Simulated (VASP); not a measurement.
# Bands of YSb along high-symmetry lines, by element

YSb in the cubic space group Fm3̄m, a = 6.165 Å. Calculated in VASP with the TB-mBJ functional and spin–orbit coupling (a plane-wave cutoff of 350 eV and 6 × 6 × 6 k-points). The size of the dots shows how much of each state lies on each element, as shares of the weight projected on atoms.

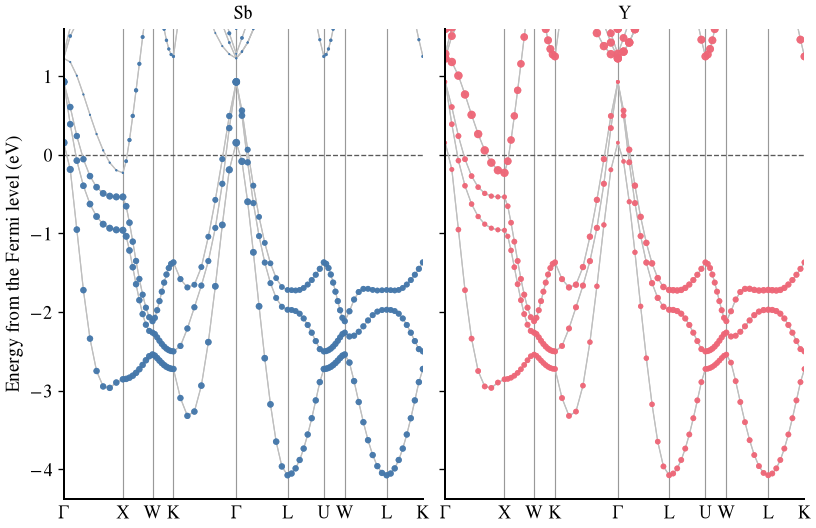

Within 0.3 eV of the Fermi level the states on these lines have 57 % of their weight on Y and 43 % on Sb.

Measured cost: 99 s on 4 MPI ranks of Intel Xeon Platinum 8259CL at 2.50GHz (Skylake/Cascade Lake), shared host (VASP, SCF and bands, TB-mBJ, spin-orbit, YSb, 2 atoms, k-mesh 6×6×6, cutoff 350 eV).
